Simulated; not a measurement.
# Mo₂C: electrical resistivity against temperature

Mo₂C (space group Pbcn, No. 60); a = 4.714 Å, b = 5.998 Å and c = 5.175 Å. Computed with PBEsol: phonons by linear response on 3 × 2 × 3 wavevectors and couplings interpolated to a 12 × 8 × 12 mesh, at the computed lattice constants.

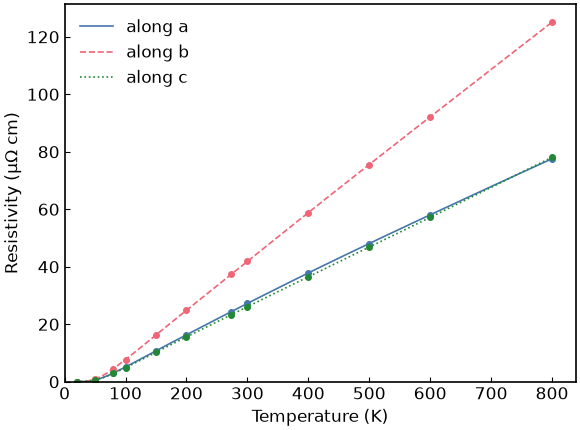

At 300 K scattering by phonons gives 27.3 μΩ cm along a, 41.9 μΩ cm along b and 26.1 μΩ cm along c. Above room temperature the resistivity along a rises as T to the power 1.07, almost in proportion to T. Impurities, defects and surfaces, which add to the resistivity of a real sample, are left out.

Run time: 9.6 min on 1 × NVIDIA GB200 (shared by up to 2 runs) with 16 threads of Arm Neoverse V2, shared host (DFPT phonons and electron-phonon coupling, PBEsol, Mo2C, 12 atoms, k-mesh 9×6×6, cutoff 420 eV, q-mesh 3×2×3, dense mesh 12×8×12).
